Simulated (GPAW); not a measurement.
CaS (Fm-3m): how ε∞ follows the gap

The empty bands of CaS (Fm-3m) are shifted up rigidly by Δ, and ε∞ is computed for each shift.

Symmetry: Fm-3m, No. 225, cubic system. Conventional cell: a = 5.686 Å, b = 5.686 Å, c = 5.686 Å, α = 90.00°, β = 90.00°, γ = 90.00°. Ca on site a has 6 S at 2.84 Å as nearest neighbours. Around S on site b lie 6 Ca at 2.84 Å.

Method: GPAW 26.7.0, PBE, RPA, k-mesh 11×11×11, local fields up to 50 eV, Lorentzian half width 0.15 eV.

Launch of the response step: `OMP_NUM_THREADS=1 python df.py`. The series took 2.7 min in all, its band step included, on 1 thread of Arm Neoverse V1 (shared host).

```
Δ (eV)     ε∞
  0.00      ?
  0.40  4.485
  0.80  4.302
  1.20  4.140
  1.60  3.995
  2.00  3.864
```

With one effective transition at E₀ and fixed dipole strength, ε∞ − 1 = A/(E₀ + Δ), so 1/(ε∞ − 1) is linear in Δ.

Working, on the rows shown:

| x = Δ (eV) | y = 1/(ε∞ − 1) |
| --- | --- |
| 0.4 | 0.286944 |
| 0.8 | 0.302847 |
| 1.2 | 0.318471 |
| 1.6 | 0.33389 |
| 2 | 0.349162 |

Means: x̄ = 1.2, ȳ = 0.31826. Σ(x − x̄)(y − ȳ) = 0.06219, Σ(x − x̄)² = 1.6. Slope = 0.06219 / 1.6 = 0.03887; intercept = ȳ − slope · x̄ = 0.27162. Turned back into ε∞, the line misses the rows shown by at most 0.0027.

Problem. Predict the last column of the withheld row from the fit.

Solution. At x = 0 the line gives y = 0.27162, that is 4.682. The run gave 4.694, so the extrapolation is off by 0.012, 1.5 % of the range in the table.

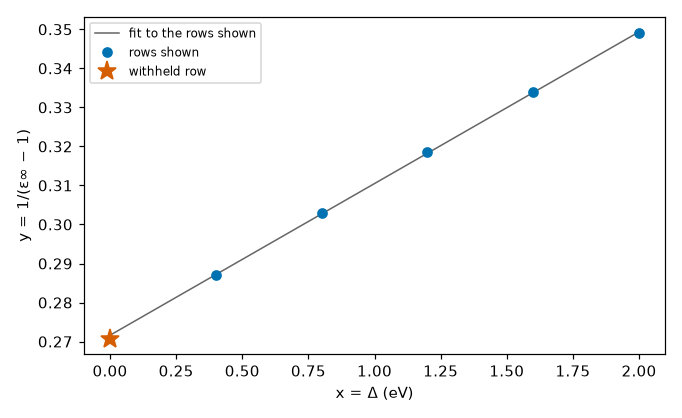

Refitted with all rows, the slope is 0.03919 and the intercept 0.27114. These give E₀ = intercept/slope = 6.9 eV, far above the least direct gap of 3.20 eV: most of the screening comes from transitions well over the edge. Over the first step ε∞ falls by 11 % per eV. The cell comes from an older database entry, whose edges can be off by a per cent or so. Excitons are left out; PBE gaps are as a rule too small. The values come from a sum over the points of one k-mesh and carry its error, which grows as the direct gap shrinks.

[Logs are printed without paths, hosts, clocks, repeated set-up lines and the standing remarks that a program may print on its own settings, such as how far it seeks lower states.]
